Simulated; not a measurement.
# Density of states of KBr

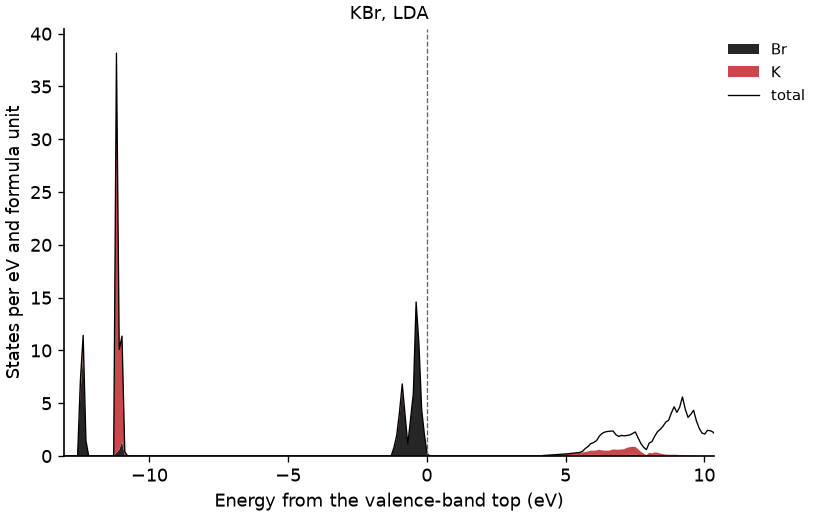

KBr (space group Fm3̄m, No. 225), a = 6.600 Å. Calculated with the LDA functional (a plane-wave cutoff of 420 eV and 8 × 8 × 8 k-points); the density of states was taken on 12 × 12 × 12 k-points. Zero is the top of the valence band. Much of the empty weight without a curve is what the projection leaves unassigned; part of that should be K 3d, which it lacks.

The uppermost 1 eV of the filled states is almost purely Br 4p (96 %). A gap of 4.0 eV follows; the lowest empty states (up to 1.5 eV above the edge) are mainly K 4s (72 %) with Br 4s (16 %). The highest peak of filled states in the plot, at about −11.2 eV, is nearly all K 3p (96 %). The filled states in the plot form three groups, at least 1.1 eV from each other: 6 electrons per formula unit between −1.2 and 0.0 eV (Br 4p leads), 6 electrons per formula unit between −11.2 and −10.9 eV (K 3p leads) and 2 electrons per formula unit between −12.5 and −12.3 eV (Br 4s leads).

LDA as a rule gives too small a gap.

The run (SCF, bands and DOS, LDA, KBr, 2 atoms, k-mesh 8×8×8, cutoff 420 eV, dense mesh 12×12×12) took 3.9 s on 2 threads of Arm Neoverse V1, shared host.
